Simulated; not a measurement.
# Debugging a many-body input for SnS (Pnma)

What is wrong with this input for SnS (Pnma)?

Method: G0W0 on PBE, plane waves, PAW.

## Step 1: The structure

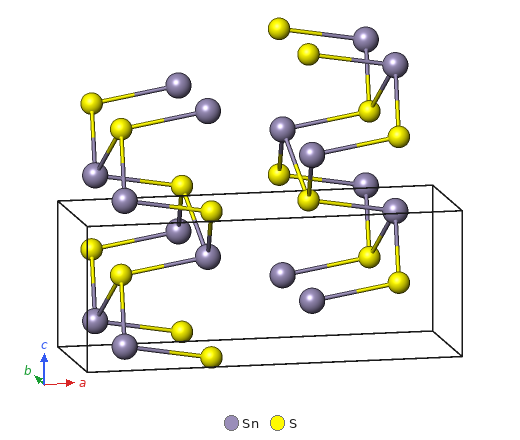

Start, viewed slightly off an axis; tin purple, sulfur yellow. 1×2×2 cells are drawn.

Coordinates:

```cif
data_structure
_symmetry_space_group_name_H-M 'Pnma'
_symmetry_Int_Tables_number 62
_cell_length_a 11.2000
_cell_length_b 3.9870
_cell_length_c 4.3340
_cell_angle_alpha 90.000
_cell_angle_beta 90.000
_cell_angle_gamma 90.000
_cell_volume 193.53
loop_
_atom_site_label
_atom_site_type_symbol
_atom_site_symmetry_multiplicity
_atom_site_Wyckoff_symbol
_atom_site_fract_x
_atom_site_fract_y
_atom_site_fract_z
_atom_site_occupancy
Sn1 Sn 4 c 0.11940 0.25000 0.11980 1
S1 S 4 c 0.85080 0.25000 0.47930 1
```

The cell and positions come from the Crystallography Open Database and are kept as given unless a step says otherwise. The default PAW set here is soft_2. Its files were made with PBE.

## Step 2: First try

The input, input.yaml:

```yaml
crystal:
  lattice:
    - [11.2, 0.0, 0.0]
    - [0.0, 3.987, 0.0]
    - [0.0, 0.0, 4.334]
  atoms:
    - { symbol: Sn, position: [0.1194, 0.25, 0.1198] }
    - { symbol: Sn, position: [0.3806, 0.75, 0.6198] }
    - { symbol: Sn, position: [0.6194, 0.25, 0.3802] }
    - { symbol: Sn, position: [0.8806, 0.75, 0.8802] }
    - { symbol: S, position: [0.8508, 0.25, 0.4793] }
    - { symbol: S, position: [0.6492, 0.75, 0.9793] }
    - { symbol: S, position: [0.3508, 0.25, 0.0207] }
    - { symbol: S, position: [0.1492, 0.75, 0.5207] }
kpoints:
  mp_grid: { grid: [2, 4, 4] }
hamiltonian:
  xc: pbe
scf:
  occupations: { method: fixed }
gw:
  n_empty_bands: 4
  ecut_chi: 40
  qp_bands: [v2, c2]
  qp_kpoints: band_edges
  screening: { model: contour_deformation }
```

The run is started by

```console
> dft run input.yaml --threads 3 --pin off --max-ram 92160MiB --backend cuda --events-out ev --progress --plain --runs-dir out --devices 1 --max-vram 13GiB
```

Numbers of over 12 decimals in the logs are rounded to 6 here.

Log:

```text
GPUs: using 1 of 1 available (devices: 1).
Engine: dft, x86_64-unknown-linux-gnu
Pseudopotentials: kind: paw
Pseudopotential: Sn, paw, valence charge 14, recommended cutoff 420 eV (normal), Sn.paw
Pseudopotential: S, paw, valence charge 6, recommended cutoff 420 eV (normal), S.paw
Functional definition: PBE
  parameter kappa = 0.804
  parameter beta = 0.066725
  exchange = pbe_x(kappa = kappa, mu = beta*pi^2/3)
  correlation = pbe_c(beta = beta)
device memory: the entry about to start is reckoned to put 2.6 GiB on a device that reports 49.8 GiB free (of which the cap on the GPU budget leaves the run 13.0 GiB)
GPU FFT provider: cuFFT
GPU libraries: cuBLAS 13.8.2, cuFFT 12.4.0, cuSOLVER 12.3.4
Crystal: 8 atoms, lattice volume = 193.532 Å³
Basis set: ecut = 420 eV, 3783 PW (Γ)
Bands: 48, of which v1, the nominal top of the filled ones, is band 40 counted from 1 (39 counted from 0)
Symmetry: 8 space group operations
Space group: Pnma (ITA 62), of the structure as read, at distance tolerance 5.8e-5 Å
k-points: 18 of 32
Non-local potential: Sn, projectors of the file, l = 0: 2, l = 1: 2, l = 2: 2, l = 3: 2
Non-local potential: S, projectors of the file, l = 0: 2, l = 1: 2, l = 2: 2
PAW form: soft (Blöchl's): semilocal exchange-correlation on the pseudo side does not see the compensation charge
PAW one-centre angular grid: Sn, 590 points (default); XC on 64 Gauss nodes
PAW one-centre angular grid: S, 110 points (default); XC on 64 Gauss nodes
Initial density: superposition of atomic densities (neutral atoms: chi_scale 0, normalization atom), corrected by the library's trained network
Initial wavefunctions: pseudopotential atomic-orbital guess
GPU buffer pool allocated for 60750 grid points (all kernels)
GPU transforms: local potential and band sums: pruned to the plane-wave sphere, on 75×27×30
Functional: x = pbe(κ = 0.804, μ = 0.219515), c = pbe(β = 0.066725)
SCF iter   1: F=—  HF=-27708.697787 eV  |F-HF|=—  |Δ(HF+E_count)|=         —  Δρ=1.55e-3  dr2=6.80e-3  ethr=1.77e-3  ⟨swp⟩=4.7  Hψ=2938  notcnv=0  defer=99
preconditioner: auto → Resta (q_TF=auto, 2.355 Å⁻¹)  ε∞=3.2  [insulator: Δε(μ)=0.979 eV  Ē_g=16.259 eV  n_scr=48 (ndim 8)  ℏωp=23.9 eV  f_vac=0.000  ε∞_Penn≈3.2]
SCF iter   2: F=—  HF=-27708.694320 eV  |F-HF|=—  |Δ(HF+E_count)|=   3.47e-3  Δρ=6.71e-4  dr2=5.91e-4  ethr=8.50e-6  ⟨swp⟩=2.7  Hψ=1795  notcnv=0  defer=103
SCF iter   3: F=—  HF=-27708.694637 eV  |F-HF|=—  |Δ(HF+E_count)|=   3.17e-4  Δρ=3.49e-4  dr2=1.49e-4  ethr=7.39e-7  ⟨swp⟩=2.6  Hψ=1565  notcnv=0  defer=103
SCF iter   4: F=—  HF=-27708.694839 eV  |F-HF|=—  |Δ(HF+E_count)|=   2.02e-4  Δρ=6.57e-5  dr2=6.67e-6  ethr=1.87e-7  ⟨swp⟩=2.0  Hψ=1121  notcnv=0  defer=80
SCF iter   5: F=—  HF=-27708.694846 eV  |F-HF|=—  |Δ(HF+E_count)|=   7.46e-6  Δρ=1.12e-5  dr2=1.91e-7  ethr=8.34e-9  ⟨swp⟩=2.5  Hψ=1353  notcnv=0  defer=64
SCF iter   6: F=-27708.694846 eV  HF=-27708.694846 eV  |F-HF|=3.04e-9  |Δ(HF+E_count)|=   1.77e-7  Δρ=3.09e-6  dr2=1.56e-8  ethr=1.25e-10  ⟨swp⟩=10.6  Hψ=3367  notcnv=0
SCF 1 converged in 6 iterations: F = -27708.694846 eV  dr2 = 1.56e-8
[...]
device memory: the entry about to start is reckoned to put 3.2 GiB (of the 3.3 GiB reckoned in all, the device holds 0.1 GiB already) on a device that reports 45.8 GiB free (of which the cap on the GPU budget leaves the run 12.9 GiB)
NSCF: frozen V_eff on 18 k-points
[...]
device memory: the entry about to start is reckoned to put 2.4 GiB on a device that reports 45.4 GiB free (of which the cap on the GPU budget leaves the run 13.0 GiB)
NSCF: frozen V_eff on 18 k-points
G₀W₀ screening: q 1/18
[... further progress lines ...]
SCF converged after 6 iterations
Free energy (F): -27708.694846 eV
Harris-Foulkes:  -27708.694846 eV  (|F-HF|=3.04e-9)
Internal energy: -27708.694846 eV  (E = F + TS)
E sigma→0 (E₀):  -27708.694846 eV
Fermi energy:    8.232163 eV
[...]
gw.qp_kpoints: band_edges: 12 of 18 stored k-points solved, in 2 passes; an edge of the gap read off the rows below is read off those points alone
    valence top: of the k-points left out ik 10 came nearest to being solved in a further pass, in band 39 (counted from 1, as in the quasiparticle table): it holds the edge there only if its correction is more favourable than any solved in that band by at least 0.689 eV; those differ by 0.601 eV
    conduction bottom: of the k-points left out ik 5 came nearest to being solved in a further pass, in band 41 (counted from 1, as in the quasiparticle table): it holds the edge there only if its correction is more favourable than any solved in that band by at least 0.640 eV; those differ by 0.444 eV
  `?` marks the rows in doubt; gw_qp.tsv's column doubts and the gw_qp event give each row's grounds
    ik  band        ε_KS         Σx   Σc(E_QP)       V_xc       Z   E_QP_lin       E_QP  E_QP is
     0    39      7.4820   -16.8428     2.6983   -14.7604  0.7360     8.0858     8.0979  root
     0    40      7.7446   -16.7957     2.5149   -15.0590  0.7470     8.5061     8.5228  root
     0    41      9.2216    -8.2328    -1.5975   -11.7273  0.8142    11.2130    11.1185  root
     0    42     11.2101    -6.8479    -1.8764   -11.0023  0.8141    13.5711    13.4880  root
     1    39      7.7107   -16.3673     2.3355   -14.8733  0.7525     8.5337     8.5521  root
     1    40      8.0019   -16.5083     2.1624   -15.3126  0.7615     8.9476     8.9687  root
     1    41      9.6840    -8.4111    -1.6189   -12.1286  0.8180    11.9130    11.7827  root ?
     1    42      9.7823    -8.7101    -1.6072   -12.3099  0.8154    11.8903    11.7749  root ?
     2    39      8.1938   -15.5820     1.8005   -14.9979  0.7769     9.3830     9.4103  root
     2    40      8.1938   -15.5820     1.8005   -14.9979  0.7769     9.3830     9.4103  root
     2    41      9.7886    -9.1846    -1.5540   -12.7018  0.8114    11.8648    11.7519  root ?
     2    42      9.7886    -9.1846    -1.5540   -12.7018  0.8114    11.8648    11.7519  root ?
     3    39      7.4974   -15.9076     2.3764   -14.3510  0.7506     8.2980     8.3172  root
     3    40      8.0349   -16.3869     2.0963   -15.3693  0.7730     9.0889     9.1135  root
     3    41      9.4510    -8.4701    -1.6044   -11.9069  0.8079    11.3765    11.2834  root
     3    42      9.7129    -8.1631    -1.6226   -11.9076  0.8217    11.9640    11.8348  root ?
     4    39      7.4033   -15.7993     2.3453   -14.2826  0.7533     8.2125     8.2319  root
     4    40      7.6588   -16.2160     2.3451   -14.7400  0.7582     8.5082     8.5279  root
     4    41      9.5633    -9.0491    -1.5949   -12.6937  0.8149    11.7261    11.6131  root ?
     4    42     10.1649    -8.2038    -1.7480   -12.0207  0.8124    12.3647    12.2338  root ?
     6    39      7.3469   -16.1488     2.4008   -14.5129  0.7522     8.0950     8.1119  root
[...]
6    41      9.5514    -8.1889    -1.6894   -11.7260  0.8074    11.5013    11.3991  root ?
     6    42      9.5514    -8.1889    -1.6894   -11.7260  0.8074    11.5013    11.3991  root ?
[...]
7    41      9.7138    -8.8822    -1.6677   -12.4426  0.8063    11.7128    11.6064  root ?
     7    42      9.7138    -8.8822    -1.6677   -12.4426  0.8063    11.7128    11.6064  root ?
[...]
11    41      9.7455    -8.9270    -1.5765   -12.4477  0.8091    11.8041    11.6898  root ?
    11    42      9.7455    -8.9270    -1.5765   -12.4477  0.8091    11.8041    11.6898  root ?
[...]
12    40      7.7527   -16.3180     2.3058   -14.8966  0.7577     8.6174     8.6371  root
    12    41     10.0790    -8.7970    -1.6935   -12.4266  0.8025    12.1268    12.0151  root ?
    12    42     10.0790    -8.7970    -1.6935   -12.4266  0.8025    12.1268    12.0151  root ?
    13    39      7.6604   -16.3927     2.4036   -14.8038  0.7539     8.4572     8.4750  root
    13    40      7.6604   -16.3927     2.4036   -14.8038  0.7539     8.4572     8.4750  root
    13    41     10.3453    -9.0550    -1.7493   -12.9598  0.8062    12.6252    12.5008  root ?
    13    42     10.3453    -9.0550    -1.7493   -12.9598  0.8062    12.6252    12.5008  root ?
    15    39      7.1934   -15.4274     2.2807   -13.9044  0.7498     7.9345     7.9512  root
    15    40      7.1934   -15.4274     2.2807   -13.9044  0.7498     7.9345     7.9512  root
    15    41      9.9287    -9.4222    -1.6316   -13.0351  0.8048    12.0302    11.9100  root ?
    15    42      9.9287    -9.4222    -1.6316   -13.0351  0.8048    12.0302    11.9100  root ?
```

Wall time 14 s (1 × NVIDIA H100 80GB HBM3 (shared by 6 runs) with 3 threads of AMD EPYC 7R13 (Zen 3), shared host); peak memory 1.1 GiB.

**What went wrong?**

The run ended normally, though the input holds a fault or crude settings.

The fault: four empty bands in G0W0. The sums over empty states are cut off almost at the gap, so screening and correlation are far from complete.

It printed a gap of 1.68 eV, which is an artefact of the settings.

## Step 3: A better input

Now the one-shot GW correction: screening in the RPA, then the self-energy of the levels asked for.

Changes to input.yaml since step 2:

```diff
@@ -21,4 +21,4 @@
 gw:
-  n_empty_bands: 4
-  ecut_chi: 40
+  n_empty_bands: 493
+  ecut_chi: 108
   qp_bands: [v2, c2]
```

Log:

```text
GPUs: using 1 of 1 available (devices: 1).
[...]
GPU FFT provider: cuFFT
GPU libraries: cuBLAS 13.8.2, cuFFT 12.4.0, cuSOLVER 12.3.4
Crystal: 8 atoms, lattice volume = 193.532 Å³
Basis set: ecut = 420 eV, 3783 PW (Γ)
Bands: 48, of which v1, the nominal top of the filled ones, is band 40 counted from 1 (39 counted from 0)
[... 1 set-up line as in the run before ...]
[...]
k-points: 18 of 32
[...]
GPU buffer pool allocated for 60750 grid points (all kernels)
[...]
SCF iter   1: F=—  HF=-27708.697787 eV  |F-HF|=—  |Δ(HF+E_count)|=         —  Δρ=1.55e-3  dr2=6.80e-3  ethr=1.77e-3  ⟨swp⟩=4.7  Hψ=2938  notcnv=0  defer=99
[...]
SCF iter   6: F=-27708.694846 eV  HF=-27708.694846 eV  |F-HF|=3.04e-9  |Δ(HF+E_count)|=   1.77e-7  Δρ=3.09e-6  dr2=1.56e-8  ethr=1.25e-10  ⟨swp⟩=10.6  Hψ=3367  notcnv=0
SCF 1 converged in 6 iterations: F = -27708.694846 eV  dr2 = 1.56e-8
[...]
0    39      7.4820   -16.8428     1.7174   -14.7604  0.7350     7.1141     7.1170  root
     0    40      7.7446   -16.7957     1.4150   -15.0590  0.7397     7.4209     7.4229  root
     0    41      9.2216    -8.2328    -3.4552   -11.7273  0.7775     9.2609     9.2608  root
     0    42     11.2101    -6.8479    -4.1265   -11.0023  0.7641    11.2380    11.2379  root
     1    39      7.7107   -16.3673     1.1813   -14.8733  0.7440     7.3962     7.3980  root
     1    40      8.0019   -16.5083     0.9077   -15.3126  0.7485     7.7126     7.7139  root
     1    41      9.6840    -8.4111    -3.6314   -12.1286  0.7731     9.7703     9.7701  root
     1    42      9.7823    -8.7101    -3.5513   -12.3099  0.7735     9.8308     9.8308  root
[...]
15    39      7.1934   -15.4274     1.1363   -13.9044  0.7478     6.8038     6.8068  root
    15    40      7.1934   -15.4274     1.1363   -13.9044  0.7478     6.8038     6.8068  root
    15    41      9.9287    -9.4222    -3.5346   -13.0351  0.7666    10.0071    10.0070  root
    15    42      9.9287    -9.4222    -3.5346   -13.0351  0.7666    10.0071    10.0070  root
[key lines of the parts left out:]
SCF converged after 6 iterations
Free energy (F): -27708.694846 eV
Fermi energy:    8.232163 eV
```

The job ended after 30 s (1 × NVIDIA H100 80GB HBM3 (shared by 6 runs) with 3 threads; peak memory 2.5 GiB; 48 s of CPU time).

This step gave:

```yaml
bands_summed: 533
rpa_eps_infinity_on_this_mesh_eigenvalues: 12.52, 13.16, 17.38
plane_waves_in_the_screening_matrix: 491
q_points_in_the_mesh: 32
g0w0_gap_on_the_mesh: 1.282 eV
k_of_the_valence_top: -0.5, 0, -0.5
k_of_the_conduction_bottom: 0, 0, 0
starting_gap_on_the_mesh: 0.9894 eV
z_at_the_valence_top: 0.7573
z_at_the_conduction_bottom: 0.7775
least_direct_g0w0_gap_on_the_computed_points: 1.733 eV
```

The gap on the mesh goes from 0.99 eV to 1.28 eV, a correction of +0.29 eV. Between the two edge states, bare exchange in place of the xc potential would open the gap by 4.16 eV, and correlation takes back 3.87 eV.

## Step 4: What came out

| Property | Result |
| --- | --- |
| first try | converged after 14 s |
| better run | G0W0 gap on the mesh 1.28 eV (2×4×4 mesh, 493 empty bands, screening to 108 eV) |

The second run differs in: empty bands and screening cutoff (eV). Bands and cutoff are finite, so the gap is not at the basis limit. The miss can reach some tenths of an eV and take either sign; the mesh is an error of its own. The 2×4×4 mesh is coarse for this cell (its supercell is 16 Å along the shortest edge). The RPA ε∞ on it, from the PBE start, is 12.52, 13.16 and 17.38; such meshes misread the long-range screening, most where the gap is narrow. The many-body steps are scalar-relativistic: spin-orbit coupling is not in them.

[Paths, hosts, dates, memory and timing lines, banners, echoed tables and standing remarks are left out of the program output.]

[Logs are printed without paths, hosts, clocks, repeated set-up lines and the standing remarks that a program may print on its own settings, such as how far it seeks lower states.]

[Runs of the session that timed out or met a known fault of the program may be left out.]

[Cells called generated may have been cut or substituted from an entry of the Crystallography Open Database or the Materials Project.]

[Hosts, paths, dates, database ids (printed as entryN), source tags and the programs' standing remarks are cut or masked in the printed files.]
